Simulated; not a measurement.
# VRu (Pm-3m): following an unstable mode, part 2 of 2

Which phase does VRu (Pm-3m) fall into along its unstable mode, and how much energy does it gain?

DFT PBEsol, scalar-relativistic, plane waves, PAW; PAW set soft_1.

So far, highest frequency on the path or at a solved wavevector (cm⁻¹): step 2 (phonons on a q mesh) 271. Also lowest frequency on the path (cm⁻¹): step 2 -72.3.

## (5) Energy along the mode, all amplitudes (two of the runs are shown above)

An imaginary frequency means negative curvature, so the energy should fall and then rise again as anharmonic terms take over.

This step gave:

```
depth at the lowest point sampled  : 0.151 meV/atom
largest atomic shift at that point : 0.04 Å
```

Energy from the parent against largest atomic shift:

| largest atomic shift (Å) | energy from the parent (meV/atom) |
| --- | --- |
| 0.0000 | 0 |
| 0.0400 | -0.151 |
| 0.0800 | 0.22 |
| 0.1400 | 5.32 |

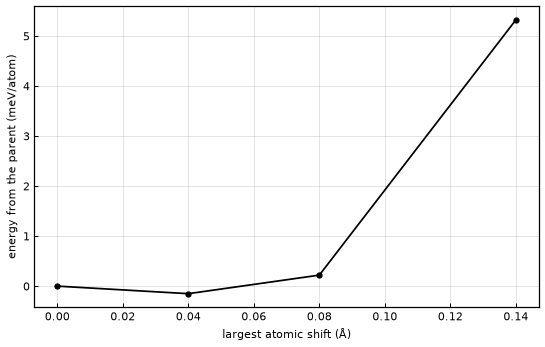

Energy from the parent against largest atomic shift.

Displacement at unit largest shift by atom:

| atom | x (Å) | y (Å) | z (Å) | size |
| --- | --- | --- | --- | --- |
| V1 | -0.707 | -0.707 | 0.000 | 1.000 |
| V2 | 0.707 | 0.707 | 0.000 | 1.000 |
| V3 | 0.707 | 0.707 | 0.000 | 1.000 |
| V4 | -0.707 | -0.707 | 0.000 | 1.000 |
| Ru5 | 0.000 | 0.000 | -0.536 | 0.536 |
| Ru6 | 0.000 | 0.000 | -0.536 | 0.536 |
| Ru7 | 0.000 | 0.000 | 0.536 | 0.536 |
| Ru8 | 0.000 | 0.000 | 0.536 | 0.536 |

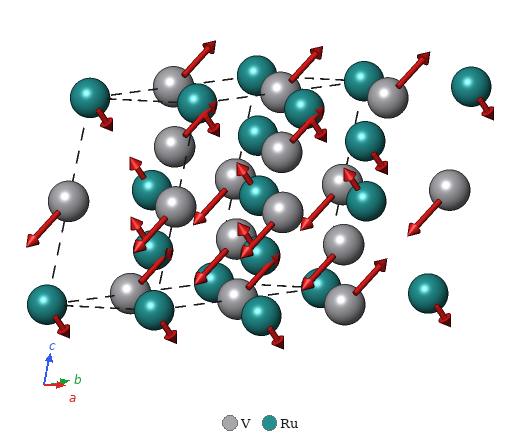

Displacement at unit largest shift as arrows, the longest 1.000 Å. 2×1×1 cells are drawn. Some periodic images of atoms are drawn too.

The lowest of the steps tried is at 0.04 Å, 0.151 meV/atom below the parent; the bottom of the well need not coincide with a step.

## (6) Relaxing from the distorted cell

Starting from the lowest point found, all atoms and the cell are let go, so that strain and other modes of the same symmetry can join in.

The input, input.yaml:

```yaml
crystal:
  lattice:
    - [-2.9712170202, 2.9712170202, 0.0]
    - [-2.9712170202, -2.9712170202, -2.9712170202]
    - [-2.9712170202, -2.9712170202, 2.9712170202]
  atoms:
    - { symbol: V, position: [0.5, 0.2547597114, 0.7547597114] }
    - { symbol: V, position: [0.0, -0.0047597114, 0.4952402886] }
    - { symbol: V, position: [0.5, 0.7452402886, 0.2452402886] }
    - { symbol: V, position: [0.0, 0.5047597114, 0.0047597114] }
    - { symbol: Ru, position: [0.0, 0.0036101419, -0.0036101419] }
    - { symbol: Ru, position: [0.5, 0.7536101419, 0.7463898581] }
    - { symbol: Ru, position: [0.0, 0.4963898581, 0.5036101419] }
    - { symbol: Ru, position: [0.5, 0.2463898581, 0.2536101419] }
kpoints:
  mp_grid: { grid: [8, 8, 8] }
hamiltonian:
  xc: pbesol
  pseudopotentials: { kind: paw, paw: { folder: soft_1 }, xc_functional: pbe }
scf:
  occupations: { method: gaussian, width: 0.15 }
output:
  forces: true
  stress: true
  eigenvalues: true
relax:
  adjacent_minimum: "off"
  f_tol: 0.002
  max_steps: 120
  cell: { stress_tol: 0.03 }
```

Started as:

```sh
$ dft run input.yaml --threads 4 --pin off --max-ram 10240MiB --backend cpu --events-out ev --progress --plain --runs-dir out
```

Numbers of over 12 decimals in the logs are rounded to 6 here.

Output:

```text
[...]
Crystal: 8 atoms, lattice volume = 104.921 Å³
Basis set: ecut = 420 eV, 2045 PW (Γ), exchange–correlation on 60×72×72 points (8 copies of the dense FFT grid, shifted against one another)
Bands: 70, of which v1, the nominal top of the filled ones, is band 58 counted from 1 (57 counted from 0)
Symmetry: 8 space group operations
[...]
k-points: 105 of 512
[...]
SCF iter   1: F=—  HF=-34830.753734 eV  |F-HF|=—  |Δ(HF+E_count)|=         —  Δρ=3.71e-1  dr2=2.29e2  ethr=3.10e-3  ⟨swp⟩=4.2  Hψ=22882  notcnv=0
[...]
SCF iter   9: F=-34809.155586 eV  HF=-34809.155586 eV  |F-HF|=5.62e-8  |Δ(HF+E_count)|=   2.18e-7  Δρ=8.60e-6  dr2=6.88e-8  ethr=8.62e-11  ⟨swp⟩=8.6  Hψ=26500  notcnv=0
SCF 1 converged in 9 iterations: F = -34809.155586 eV  dr2 = 6.88e-8
[...]
relax step   1: F+E_penalty+E_count = -34809.15558582 eV  Δ(F+E_penalty+E_count) = +0.000e0 eV  max|allowed force component| = 1.035e-2 eV/Å  Δτ_max = 0.0000 Å  P = +0.088 GPa  Ω = 104.921 Å³  (9 SCF iters, dr2 threshold 1.00e-7 eV, accepted)
Crystal: 8 atoms, lattice volume = 104.971 Å³
[...]
iter 1 solved again at ethr=2.57e-7 eV; its pass at ethr=3.10e-3 eV (dr2=2.98e-4 eV) is discarded
[...]
SCF iter   6: F=-34809.156021 eV  HF=-34809.156021 eV  |F-HF|=5.17e-10  |Δ(HF+E_count)|=   2.02e-9  Δρ=8.86e-7  dr2=6.88e-10  ethr=5.99e-12  ⟨swp⟩=1.7  Hψ=21455  notcnv=0
SCF 2 converged in 6 iterations: F = -34809.156021 eV  dr2 = 6.88e-10
relax step   2: F+E_penalty+E_count = -34809.15602106 eV  Δ(F+E_penalty+E_count) = -4.352e-4 eV  max|allowed force component| = 1.425e-2 eV/Å  Δτ_max = 0.0016 Å  P = -0.042 GPa  Ω = 104.971 Å³  energy of the carried Pulay correction = -7.266e-5 eV  (6 SCF iters, dr2 threshold 3.99e-7 eV, accepted)
Crystal: 8 atoms, lattice volume = 104.954 Å³
[...]
SCF iter   6: F=-34809.156178 eV  HF=-34809.156178 eV  |F-HF|=9.82e-10  |Δ(HF+E_count)|=   1.33e-9  Δρ=7.37e-7  dr2=1.16e-9  ethr=7.41e-12  ⟨swp⟩=1.9  Hψ=21970  notcnv=0
SCF 3 converged in 6 iterations: F = -34809.156178 eV  dr2 = 1.16e-9
relax step   3: F+E_penalty+E_count = -34809.15617751 eV  Δ(F+E_penalty+E_count) = -1.564e-4 eV  max|allowed force component| = 9.359e-3 eV/Å  Δτ_max = 0.0022 Å  P = +0.007 GPa  Ω = 104.954 Å³  energy of the carried Pulay correction = -4.768e-5 eV  (6 SCF iters, dr2 threshold 2.24e-8 eV, accepted)
[... from here on, the SCF cycles and remarks between the steps are left out ...]
relax step   4: F+E_penalty+E_count = -34809.15646307 eV  Δ(F+E_penalty+E_count) = -2.856e-4 eV  max|allowed force component| = 2.020e-2 eV/Å  Δτ_max = 0.0086 Å  P = -0.010 GPa  Ω = 104.968 Å³  energy of the carried Pulay correction = -6.928e-5 eV  (6 SCF iters, dr2 threshold 5.47e-9 eV, accepted)
relax step   5: F+E_penalty+E_count = -34809.15752987 eV  Δ(F+E_penalty+E_count) = -1.067e-3 eV  max|allowed force component| = 6.283e-2 eV/Å  Δτ_max = 0.0308 Å  P = +0.118 GPa  Ω = 104.965 Å³  energy of the carried Pulay correction = -6.501e-5 eV  (7 SCF iters, dr2 threshold 2.92e-8 eV, accepted)
relax step   6: F+E_penalty+E_count = -34809.01362514 eV  Δ(F+E_penalty+E_count) = +1.439e-1 eV  max|allowed force component| = 5.256e-1 eV/Å  Δτ_max = 0.1792 Å  P = +1.342 GPa  Ω = 104.965 Å³  energy of the carried Pulay correction = -6.382e-5 eV  (7 SCF iters, dr2 threshold 3.58e-7 eV, rejected (line search))
relax step   7: F+E_penalty+E_count = -34809.16875468 eV  Δ(F+E_penalty+E_count) = -1.122e-2 eV  max|allowed force component| = 1.239e-1 eV/Å  Δτ_max = 0.0419 Å  P = +0.318 GPa  Ω = 104.996 Å³  energy of the carried Pulay correction = -1.099e-4 eV  (11 SCF iters, accepted)
relax step   8: F+E_penalty+E_count = -34809.19270304 eV  Δ(F+E_penalty+E_count) = -2.395e-2 eV  max|allowed force component| = 1.009e-1 eV/Å  Δτ_max = 0.0373 Å  P = -0.008 GPa  Ω = 105.266 Å³  energy of the carried Pulay correction = -5.060e-4 eV  (6 SCF iters, dr2 threshold 8.00e-7 eV, accepted)
relax step   9: F+E_penalty+E_count = -34809.14529046 eV  Δ(F+E_penalty+E_count) = +4.741e-2 eV  max|allowed force component| = 2.776e-1 eV/Å  Δτ_max = 0.0729 Å  P = +0.418 GPa  Ω = 105.326 Å³  energy of the carried Pulay correction = -5.938e-4 eV  (6 SCF iters, dr2 threshold 8.00e-7 eV, rejected (line search))
relax step  10: F+E_penalty+E_count = -34809.20441400 eV  Δ(F+E_penalty+E_count) = -1.171e-2 eV  max|allowed force component| = 1.254e-2 eV/Å  Δτ_max = 0.0301 Å  P = -0.079 GPa  Ω = 105.364 Å³  energy of the carried Pulay correction = -6.497e-4 eV  (10 SCF iters, accepted)
relax step  11: F+E_penalty+E_count = -34809.20466036 eV  Δ(F+E_penalty+E_count) = -2.464e-4 eV  max|allowed force component| = 1.524e-2 eV/Å  Δτ_max = 0.0032 Å  P = +0.160 GPa  Ω = 105.268 Å³  energy of the carried Pulay correction = -5.091e-4 eV  (6 SCF iters, dr2 threshold 2.02e-7 eV, accepted)
relax step  12: F+E_penalty+E_count = -34809.20472686 eV  Δ(F+E_penalty+E_count) = -6.650e-5 eV  max|allowed force component| = 3.980e-3 eV/Å  Δτ_max = 0.0024 Å  P = -0.003 GPa  Ω = 105.328 Å³  energy of the carried Pulay correction = -5.972e-4 eV  (6 SCF iters, dr2 threshold 1.86e-7 eV, accepted)
relax step  13: F+E_penalty+E_count = -34809.20473029 eV  Δ(F+E_penalty+E_count) = -3.429e-6 eV  max|allowed force component| = 8.266e-4 eV/Å  Δτ_max = 0.0002 Å  P = -0.004 GPa  Ω = 105.329 Å³  energy of the carried Pulay correction = -5.981e-4 eV  (6 SCF iters, dr2 threshold 9.90e-10 eV, accepted)
relax step  14: F+E_penalty+E_count = -34809.20856656 eV  Δ(F+E_penalty+E_count) = -3.836e-3 eV  max|allowed force component| = 2.401e-3 eV/Å  Δτ_max = 0.0000 Å  P = +0.028 GPa  Ω = 105.329 Å³  stress off target by 1.76e-1 GPa  SCF on the basis re-selected at this cell (its energy is not comparable with the rows above)  (6 SCF iters)
relax step  15: F+E_penalty+E_count = -34809.20867249 eV  Δ(F+E_penalty+E_count) = -1.059e-4 eV  max|allowed force component| = 2.432e-3 eV/Å  Δτ_max = 0.0014 Å  P = +0.007 GPa  Ω = 105.345 Å³  energy of the carried Pulay correction = -8.111e-6 eV  (6 SCF iters, dr2 threshold 7.77e-8 eV, accepted)
relax step  16: F+E_penalty+E_count = -34809.20867345 eV  Δ(F+E_penalty+E_count) = -9.609e-7 eV  max|allowed force component| = 2.131e-4 eV/Å  Δτ_max = 0.0005 Å  P = +0.003 GPa  Ω = 105.346 Å³  energy of the carried Pulay correction = -9.900e-6 eV  (6 SCF iters, dr2 threshold 3.70e-10 eV, accepted)
[...]
SCF iter   8: F=-34809.208688 eV  HF=-34809.208688 eV  |F-HF|=0.00e0  |Δ(HF+E_count)|=    0.00e0  Δρ=7.06e-10  dr2=6.48e-16  ethr=1.00e-12  ⟨swp⟩=2.0  Hψ=20702  notcnv=0
SCF 17 converged in 8 iterations: F = -34809.208688 eV  dr2 = 6.48e-16
relax step  17: F+E_penalty+E_count = -34809.20868827 eV  Δ(F+E_penalty+E_count) = -1.482e-5 eV  max|allowed force component| = 2.130e-4 eV/Å  Δτ_max = 0.0000 Å  P = +0.003 GPa  Ω = 105.346 Å³  stress off target by 5.06e-3 GPa  SCF on the basis re-selected at this cell (its energy is not comparable with the rows above)  (8 SCF iters)
[...]
SCF converged after 8 iterations
Free energy (F): -34809.208688 eV
[...]
Internal energy: -34809.092555 eV  (E = F + TS)
E sigma→0 (E₀):  -34809.150622 eV
Entropy (-TS):   -0.116133 eV (-14.517 meV/atom)
Fermi energy:    20.877210 eV
[...]
--- Forces (eV/Å), atoms counted from 1 ---
  atom   1  V      0.00015948     0.00015948     0.00000000
  atom   2  V     -0.00015948    -0.00015948     0.00000000
  atom   3  V      0.00019366     0.00019366     0.00000000
  atom   4  V     -0.00019366    -0.00019366     0.00000000
  atom   5  Ru     0.00021296     0.00021296    -0.00008239
  atom   6  Ru    -0.00021296    -0.00021296    -0.00008239
  atom   7  Ru     0.00021296     0.00021296     0.00008239
  atom   8  Ru    -0.00021296    -0.00021296     0.00008239
  max |Σ_I F_I| component: 3.25e-19 eV/Å
--- Stress (GPa, compression-positive) ---
        0.001498      -0.000766       0.000000
       -0.000766       0.001498       0.000000
        0.000000       0.000000       0.005057
  P = ⅓ Tr σ = 0.0027 GPa (0.027 kbar)
--- Band table (eV; the first three rows and the last of 105) ---
  k-point 0: bands = [... 54 lower, 21.0017, 21.1301, 21.1408, 21.2966, 21.4137, 21.6978, 21.7137, 21.8348, ... 8 higher]
  k-point 1: bands = [... 54 lower, 20.9807, 21.1001, 21.1800, 21.2553, 21.4555, 21.5143, 21.5708, 21.7501, ... 8 higher]
  k-point 2: bands = [... 54 lower, 20.4361, 20.8462, 20.8472, 21.2008, 21.3763, 21.4137, 21.5950, 21.8636, ... 8 higher]
  k-point 104: bands = [... 54 lower, 19.5396, 19.5396, 19.9853, 19.9853, 20.2192, 20.2192, 20.9128, 20.9128, ... 8 higher]
--- Relaxed structure (15 steps of the walk, 13 accepted, 2 SCFs on fresh bases) ---
  F+E_penalty+E_count = -34809.20868827 eV   max|allowed force component| = 2.130e-4 eV/Å   (the final SCF, on the basis selected at the relaxed cell)
  cell:  # Å, volume = 105.3456 Å³
    - [-2.902676, 2.902676, 0.0]
    - [-2.897891, -2.897891, -3.130949]
    - [-2.897891, -2.897891, 3.130949]
  atoms:
    - { symbol: V, position: [0.5, 0.268522, 0.768522] }
    - { symbol: V, position: [0.0, -0.018522, 0.481478] }
    - { symbol: V, position: [0.500000, 0.733956, 0.233956] }
    - { symbol: V, position: [0.0, 0.516044, 0.016044] }
    - { symbol: Ru, position: [-3.2526065174565133e-19, 0.017426, -0.019053] }
    - { symbol: Ru, position: [0.5, 0.769053, 0.732574] }
    - { symbol: Ru, position: [0.0, 0.480947, 0.517426] }
    - { symbol: Ru, position: [0.5, 0.232574, 0.269053] }
```

It took 3.8 min on 4 threads of Arm Neoverse V1, shared host; peak memory 0.91 GiB.

Relaxation path:

| step | energy less that of the first step (eV) | largest force component (eV/Å) | pressure (GPa) | volume (Å³) |
| --- | --- | --- | --- | --- |
| 1 | 0.0000 | 0.0104 | 0.09 | 104.92 |
| 2 | -0.0004 | 0.0142 | -0.04 | 104.97 |
| 3 | -0.0006 | 0.0094 | 0.01 | 104.95 |
| 4 | -0.0009 | 0.0202 | -0.01 | 104.97 |
| 5 | -0.0019 | 0.0628 | 0.12 | 104.97 |
| 6 | 0.1420 | 0.5256 | 1.34 | 104.96 |
| 7 | -0.0132 | 0.1239 | 0.32 | 105.00 |
| 8 | -0.0371 | 0.1009 | -0.01 | 105.27 |
| 9 | 0.0103 | 0.2776 | 0.42 | 105.33 |
| 10 | -0.0488 | 0.0125 | -0.08 | 105.36 |
| 11 | -0.0491 | 0.0152 | 0.16 | 105.27 |
| 12 | -0.0491 | 0.0040 | 0.00 | 105.33 |
| 13 | -0.0491 | 0.0008 | 0.00 | 105.33 |
| 14* | -0.0530 | 0.0024 | 0.03 | 105.33 |
| 15 | -0.0531 | 0.0024 | 0.01 | 105.34 |
| 16 | -0.0531 | 0.0002 | 0.00 | 105.35 |
| 17* | -0.0531 | 0.0002 | 0.00 | 105.35 |

Relaxation steps marked * repeat the geometry before them on a plane-wave basis chosen anew for their cell, so energy and pressure can jump there. Relaxation steps 6, 9 were tried and not accepted.

Forces are held to the 8 operations that the run works with; a distortion that breaks them can't arise in this run.

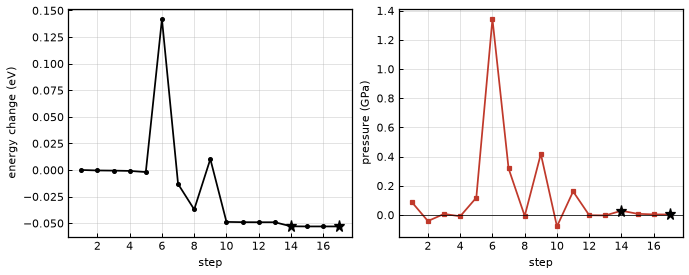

Energy and pressure along the relaxation. Stars mark steps on a basis chosen anew.

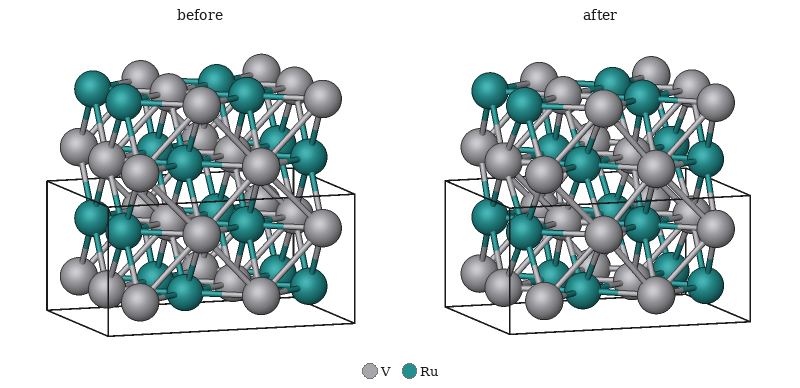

Before and after, at one scale.

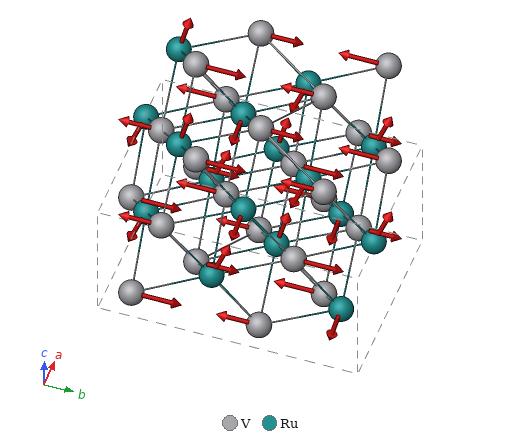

Displacements in the relaxation, exaggerated, measured against the changing cell; the longest in the cell stands for 0.11 Å. 1×1×2 conventional cells are drawn. Some periodic images of atoms are drawn too.

| conventional cell, symmetrised | before | after | change |
| --- | --- | --- | --- |
| a (Å) | 5.942 | 6.262 | +5.4 % |
| b (Å) | 8.404 | 8.196 | -2.5 % |
| c (Å) | 4.202 | 4.105 | -2.3 % |
| volume (Å³/atom) | 13.12 | 13.17 | +0.4 % |

The atoms that moved most (Å, as changes of fractional coordinates times the final cell):

| atom | dx | dy | dz | length |
| --- | --- | --- | --- | --- |
| V1 | -0.080 | -0.080 | 0.000 | 0.113 |
| V2 | 0.080 | 0.080 | 0.000 | 0.113 |
| V3 | 0.065 | 0.065 | 0.000 | 0.092 |
| V4 | -0.065 | -0.065 | 0.000 | 0.092 |
| Ru5 | 0.005 | 0.005 | -0.092 | 0.092 |
| Ru7 | 0.005 | 0.005 | 0.092 | 0.092 |
| Ru8 | -0.005 | -0.005 | 0.092 | 0.092 |
| Ru6 | -0.005 | -0.005 | -0.092 | 0.092 |

Numbers from this step:

| Property | Result |
| --- | --- |
| pressure | 0.002684 GPa |
| volume per atom | 13.17 Å³ |

The distorted start has space group Cmcm; the relaxation ends in Cmcm.

## (7) The new phase in its own primitive cell

The relaxed structure is symmetrised, reduced to its primitive cell and relaxed tightly, as its phonons need.

input.yaml, the sections that differ from step 6:

```yaml
crystal:
  lattice:
    - [3.1309490308, -4.0982360847, 0.0]
    - [3.1309490308, 4.0982360847, 0.0]
    - [0.0, 0.0, 4.1050041149]
  atoms:
    - { symbol: V, position: [0.8564782706, 0.1435217294, 0.25] }
    - { symbol: V, position: [0.1435217294, 0.8564782706, 0.75] }
    - { symbol: V, position: [0.3910440515, 0.6089559485, 0.25] }
    - { symbol: V, position: [0.6089559485, 0.3910440515, 0.75] }
    - { symbol: Ru, position: [0.6440532534, 0.8924261249, 0.75] }
    - { symbol: Ru, position: [0.8924261249, 0.6440532534, 0.25] }
    - { symbol: Ru, position: [0.1075738751, 0.3559467466, 0.75] }
    - { symbol: Ru, position: [0.3559467466, 0.1075738751, 0.25] }
kpoints:
  mp_grid: { grid: [8, 8, 10] }
relax:
  adjacent_minimum: "off"
  f_tol: 0.001
  max_steps: 60
  cell: { stress_tol: 0.01 }
# hamiltonian, scf, output: as in step 6
```

Output:

```text
[...]
Crystal: 8 atoms, lattice volume = 105.346 Å³
Basis set: ecut = 420 eV, 2067 PW (Γ), exchange–correlation on 72×72×60 points (8 copies of the dense FFT grid, shifted against one another)
Bands: 70, of which v1, the nominal top of the filled ones, is band 58 counted from 1 (57 counted from 0)
Symmetry: 8 space group operations
[...]
k-points: 126 of 640
[...]
atoms:
    - { symbol: V, position: [0.856585, 0.143415, 0.250000] }
    - { symbol: V, position: [0.143415, 0.856585, 0.75] }
    - { symbol: V, position: [0.390926, 0.609074, 0.250000] }
    - { symbol: V, position: [0.609074, 0.390926, 0.75] }
    - { symbol: Ru, position: [0.644000, 0.892352, 0.75] }
    - { symbol: Ru, position: [0.892352, 0.644000, 0.250000] }
    - { symbol: Ru, position: [0.107648, 0.356000, 0.75] }
    - { symbol: Ru, position: [0.356000, 0.107648, 0.250000] }
[key lines of the parts left out:]
SCF converged after 8 iterations
Free energy (F): -34809.205928 eV
Fermi energy:    20.879550 eV
P = ⅓ Tr σ = 0.0009 GPa (0.009 kbar)
```

Wall time 1.8 min (4 threads); peak memory 0.99 GiB.

Little changed from the start: no atom moved by 0.005 Å and no cell edge by 0.1 %.

This step gave:

* pressure: 8.90e-4 GPa

The largest force component left is 0.36 meV/Å and the pressure is 0.001 GPa, within the tolerances set. The cell now holds 13.17 Å³/atom.

## (8) The phases reached

The phases reached along the modes that were followed are set side by side.

Energies are those of the first relaxation, on the mesh of the frozen mode; space group, volume and gap are those of the last relaxation. Phases, by row:

| mode frozen in | space group | energy from parent (meV/atom) | volume (Å³/atom) | gap on mesh (eV) | lowest zone-centre optical mode (cm⁻¹) | largest shift (Å) |
| --- | --- | --- | --- | --- | --- | --- |
| parent | Pm-3m | 0 | 13.12 | 0 | – | – |
| q = (0.25, 0.25, 0.25), 72i cm⁻¹ | R-3m | -1.82 | 13.13 | 0 | – | 0.084 |
| q = (0.25, 0.25, -0.5), 26i cm⁻¹ | Cmcm | -8.09 | 13.17 | 0 | – | 0.152 |

## (9) Summary of results

```json
{"unstable mode of the parent": "q = (0.25, 0.25, -0.5), 26i cm⁻¹", "depth at the lowest point sampled": "0.151 meV/atom", "largest atomic shift at that point": "0.04 Å", "space group reached (within 0.01 Å)": "Cmcm", "energy gained over the parent (first relaxation, on the mesh of the frozen mode)": "8.09 meV/atom", "volume per atom, phase reached": "13.2 Å³"}
```

What this shows: Along this mode the structure falls into Cmcm, 8.09 meV/atom below the parent. At the parent's cell the well is 0.151 meV/atom deep on the steps tried, with its lowest point at a shift of 0.04 Å. Relaxing atoms and cell changes the gain by +7.94 meV/atom against the lowest step (energies at zero smearing). Most of the total comes from this relaxation. The modes of the phase reached were not computed on this path. How so shallow a well moves with the k mesh was not tested. Of the 2 patterns followed to their end from this parent, this one reaches the lowest energy. Each path keeps the symmetry of its pattern, so a lower phase may lie along a pattern not tried. Some magnetic starts kept moments in single points, but the one carried on lost them, and the others were not relaxed, so the runs shown are non-magnetic; if the real compound is magnetic, its cell and modes can differ much. With no gap, or one that is small against the smearing, the frequencies hang on the k mesh and the smearing, most of all near Kohn anomalies. The phonon runs are without spin polarisation, although the cell has an odd electron count. The PAW files were made for PBE and serve the other functionals too. A phonon run warned that its eigensolver left some bands unconverged in a pass.

[Logs are printed without paths, hosts, clocks, repeated set-up lines and the standing remarks that a program may print on its own settings, such as how far it seeks lower states.]

[Hosts, paths, dates, database ids (printed as entryN), source tags and the programs' standing remarks are cut or masked in the printed files.]
